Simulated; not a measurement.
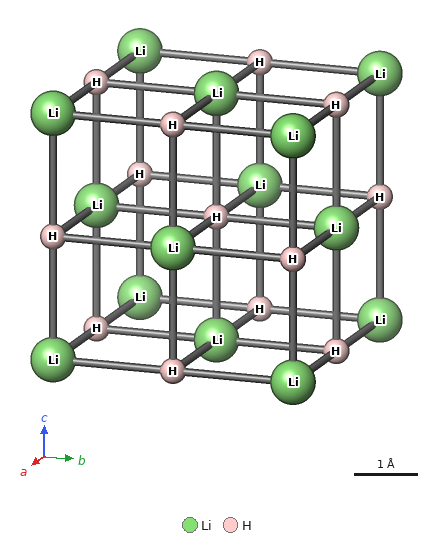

The input geometry (ball-and-stick view of the cell 4 times as large as that of the calculation, set on its symmetry axes, seen slightly off an axis). Near neighbours in the crystal (not all of them lie inside the picture): Li has 6 H at 2.04 Å; H has 6 Li at 2.04 Å.

Run report: LiH, field-gradient calculation

- system: LiH (2 atoms in the cell)
- method: DFT, PBE, plane-wave PAW, default files, scalar-relativistic, no spin polarisation

The structure derives from an entry of the Crystallography Open Database.

**Log**
```
Engine: dft, aarch64-unknown-linux-gnu
Pseudopotentials: kind: paw
Pseudopotential: Li, paw, valence charge 3, recommended cutoff 420 eV (normal), Li.paw
Pseudopotential: H, paw, valence charge 1, recommended cutoff 420 eV (normal), H.paw
Functional definition: PBE
  parameter kappa = 0.804
  parameter beta = 0.06672455060314922
  exchange = pbe_x(kappa = kappa, mu = beta*pi^2/3)
  correlation = pbe_c(beta = beta)
Crystal: 2 atoms, lattice volume = 16.898 Å³
Basis set: ecut = 420 eV, 331 PW (Γ), exchange–correlation on 40×40×40 points (8 copies of the dense FFT grid, shifted against one another)
Bands: 6, of which v1, the nominal top of the filled ones, is band 2 counted from 1 (1 counted from 0)
Symmetry: 48 space group operations
Space group: Fm-3m (ITA 225), of the structure as read, at distance tolerance 2.6e-5 Å
k-points: 72 of 1728
Non-local potential: Li, projectors of the file, l = 0: 3, l = 1: 2, l = 2: 1
Non-local potential: H, projectors of the file, l = 0: 2, l = 1: 1
PAW form: soft (Blöchl's): semilocal exchange-correlation on the pseudo side does not see the compensation charge
PAW one-centre angular grid: Li, 110 points (default); XC on 64 Gauss nodes
PAW one-centre angular grid: H, 110 points (default); XC on 64 Gauss nodes
Initial density: superposition of atomic densities (neutral atoms: chi_scale 0, normalization atom), corrected by the library's trained network
Initial wavefunctions: pseudopotential atomic-orbital guess
Functional: x = pbe(κ = 0.804, μ = 0.2195149727645171), c = pbe(β = 0.06672455060314922)
SCF iter   1: F=—  HF=-221.387366 eV  |F-HF|=—  |Δ(HF+E_count)|=         —  Δρ=9.19e-4  dr2=7.08e-5  ethr=1.77e-3  ⟨swp⟩=5.3  Hψ=3530  notcnv=0
preconditioner: auto → none  [insulator: Δε(μ)=3.006 eV  Ē_g=13.714 eV  σ=0.020 eV  W_gap=1.00  n_scr=0 (ndim 8)  ℏωp=12.8 eV  f_vac=0.000  D(μ)=0.00/eV (n_scr^D=0)  ε∞_Penn≈1.9]
SCF iter   2: F=—  HF=-221.387393 eV  |F-HF|=—  |Δ(HF+E_count)|=   2.64e-5  Δρ=3.91e-4  dr2=1.12e-5  ethr=1.77e-6  ⟨swp⟩=1.8  Hψ=1064  notcnv=0
SCF iter   3: F=—  HF=-221.387410 eV  |F-HF|=—  |Δ(HF+E_count)|=   1.67e-5  Δρ=5.69e-5  dr2=3.74e-7  ethr=2.80e-7  ⟨swp⟩=2.0  Hψ=504  notcnv=0
iter 4 did not close the SCF: its close was put off for the readings that it lacked (scf_convergence_deferred on its scf_iter line)
SCF iter   4: F=-221.387410 eV  HF=-221.387410 eV  |F-HF|=1.34e-9  |Δ(HF+E_count)|=   7.83e-7  Δρ=7.43e-6  dr2=5.89e-9  ethr=9.35e-9  ⟨swp⟩=2.0  Hψ=504  notcnv=0
iter 5 did not close the SCF: its close was put off for the readings that it lacked (scf_convergence_deferred on its scf_iter line)
SCF iter   5: F=-221.387410 eV  HF=-221.387410 eV  |F-HF|=2.22e-12  |Δ(HF+E_count)|=  2.30e-10  Δρ=6.40e-7  dr2=6.31e-11  ethr=1.47e-10  ⟨swp⟩=1.9  Hψ=509  notcnv=0
SCF iter   6: F=-221.387410 eV  HF=-221.387410 eV  |F-HF|=1.14e-13  |Δ(HF+E_count)|=  1.26e-11  Δρ=7.84e-8  dr2=9.64e-13  ethr=1.58e-12  ⟨swp⟩=1.0  Hψ=1154  notcnv=0
SCF 1 converged in 6 iterations: F = -221.387410 eV  dr2 = 9.64e-13
  greatest PAW one-centre occupation: 1.000 electrons in one spin orbital (limit 2), on the Li atom at site 0 (counted from 0), in its partial waves of l = 0
```

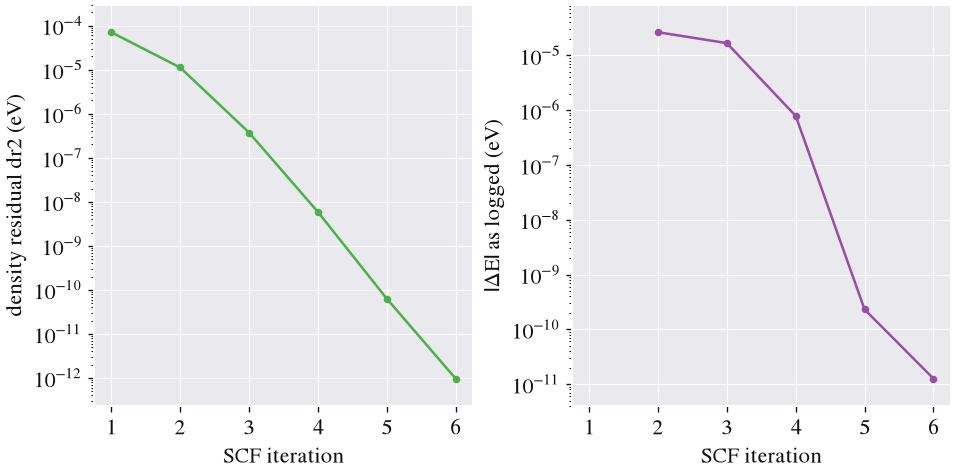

Convergence of the self-consistent field: density residual dr2 and size of the energy change against the SCF iteration. The residual falls at every step.

```
SCF converged after 6 iterations
Free energy (F): -221.387410 eV
Harris-Foulkes:  -221.387410 eV  (|F-HF|=1.14e-13)
Internal energy: -221.387410 eV  (E = F + TS)
E sigma→0 (E₀):  -221.387410 eV
Fermi energy:    1.996859 eV
--- Per-component energies (eV) ---
  E_band       = -91.087083
  E_kinetic    = 35.604164
  E_local      = -126.380068  (includes V_loc(G=0)·N_el)
  E_nonlocal   = -31.778951
  E_hartree    = 35.368335
  E_xc         = -20.073211
  E_vxc        = -25.907056  (∫ρ·V_xc dr)
  E_paw        = -21.533732  (= ΣΔE_a)
  E_vpaw       = -13.360810  (= ΣTr[D̂ρ^β])
  E_aug_tail   = -0.001031  (compensation charges beyond the density's cutoff)
  E_ewald      = -92.592916
  E_smearing   = -0.000000  (= −TS)
  E_closure    = -0.000000  (closes the sum)
  Σ components = -221.387410   (vs F -221.387410, Δ=0.00e0)
--- Forces (eV/Å), atoms counted from 1 ---
  atom   1  Li    -0.00000000    -0.00000000    -0.00000000
  atom   2  H      0.00000000    -0.00000000     0.00000000
  max |Σ_I F_I| component: 1.24e-30 eV/Å
--- Stress (GPa, compression-positive) ---
       -1.653321       0.000000      -0.000000
        0.000000      -1.653321       0.000000
        0.000000      -0.000000      -1.653321
  P = ⅓ Tr σ = -1.6533 GPa (-16.533 kbar)
--- PAW observables at the nuclei: V_zz in 10²¹ V/m², potentials from the cell's mean, atoms counted from 1 ---
  atom   1  Li V_zz =    -0.000000   η = 0.0000   by run symmetry: forbidden   C_q = +0.0000 MHz
            electrostatic potential = -162.919893 V   contact ρ = 94.459625 e/Å³
  atom   2  H  V_zz =    -0.000000   η = 0.0000   by run symmetry: forbidden   C_q = -0.0000 MHz
            electrostatic potential = -37.012326 V   contact ρ = 2.806190 e/Å³
--- Band table (eV; the first three rows and the last of 72) ---
  k-point 0: bands = ["-43.8333", "-4.7739", "15.9628", "17.8813", "17.8813", "17.8813"]
  k-point 1: bands = ["-43.8308", "-4.6528", "15.0218", "17.1066", "17.6101", "17.6101"]
  k-point 2: bands = ["-43.8237", "-4.2951", "12.6068", "16.0157", "17.0989", "17.0989"]
  k-point 71: bands = ["-43.7829", "0.2802", "5.7171", "5.7171", "11.8821", "17.6002"]
--- Löwdin populations: 2 sites ---
  site symbol       q [e]
     0     Li      2.3809
     1      H      1.5673
  spilling = 0.012948 (of n_electrons = 4.000000)
```

**File populations.tsv**
```
# site	symbol	l	j	q
# orbitals = lowdin
# n_electrons = 4.000000
# spilling = 0.012948
0	Li	0_1S	-	1.960115
0	Li	0_2S	-	0.420768
1	H	0_1S	-	1.567326
```

This output came from the following input.

**Input**
```yaml
crystal:
  lattice:
    - [0.0, 2.03675, 2.03675]
    - [2.03675, 0.0, 2.03675]
    - [2.03675, 2.03675, 0.0]
  atoms:
    - { symbol: Li, position: [0.0, 0.0, 0.0] }
    - { symbol: H, position: [0.5, 0.5, 0.5] }
kpoints:
  mp_grid: { grid: [12, 12, 12] }
scf:
  occupations: { method: fermi_dirac, width: 0.02 }
hamiltonian:
  xc: pbe
  pseudopotentials: { kind: paw }
output:
  forces: true
  stress: true
  populations: true
  efg:
    quadrupole_moments_barn: { Li: -0.0401, H: 0.00285783 }
    contact_densities: true
```

Launch command:
```bash
dft run input.yaml --threads 1 --pin off --max-ram 3072MiB --backend cpu --events-out ev --progress --plain --runs-dir out
```

**Summary**

```json
{"quantity": "outcome", "value": "converged"}
{"quantity": "space group (tolerance 0.01 Å)", "value": "Fm-3m (225)"}
{"quantity": "electrons treated", "value": "4"}
{"quantity": "free energy", "value": "−221.3874 eV"}
{"quantity": "Fermi energy", "value": "1.997 eV"}
{"quantity": "gap on the k-point mesh", "value": "3.02 eV"}
{"quantity": "pressure", "value": "−1.65 GPa"}
{"quantity": "field gradient V_zz (10²¹ V/m²)", "value": "zero at all sites"}
{"quantity": "largest force (length of the vector)", "value": "under 0.001 eV/Å"}
{"quantity": "hardware", "value": "1 thread of Arm Neoverse N1, 24 GiB of memory available, shared host"}
{"quantity": "wall time", "value": "2.4 s"}
{"quantity": "peak memory", "value": "0.27 GiB"}
```
